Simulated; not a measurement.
# Lattice vibrations of SrCl₂ along high-symmetry lines

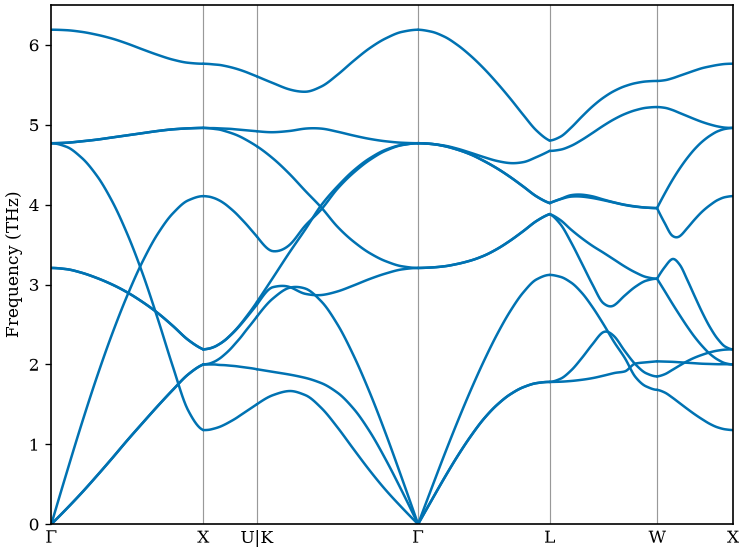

SrCl₂, cubic, space group Fm3̄m (No. 225), a = 7.182 Å. The phonons were computed with RPBE from displaced atoms in supercells that cover a 4 × 4 × 4 mesh of wavevectors, at the computed lattice constants.

Nine branches are drawn, three for each of the three atoms of the primitive cell. The top of the dispersion is 6.19 THz, reached at Γ. Along Γ–L, for example, the two lowest branches coincide: they are the transverse acoustic pair, which reaches 1.78 THz at L. The zero-point energy comes to 21.3 meV per atom. The LO–TO splitting is included. It puts the highest mode at Γ, approached from X, at 6.19 THz; without it all modes there would lie at 4.77 THz or below.

Cost of the run (finite-displacement phonons and thermal conductivity, RPBE, SrCl2, 3 atoms in the unit cell, k-mesh 4×4×4, cutoff 420 eV, q-mesh 4×4×4, third-order supercell 2×2×2, dense mesh 15×15×15): 4.5 min of wall time on 8 threads of Arm Neoverse N1, shared host.
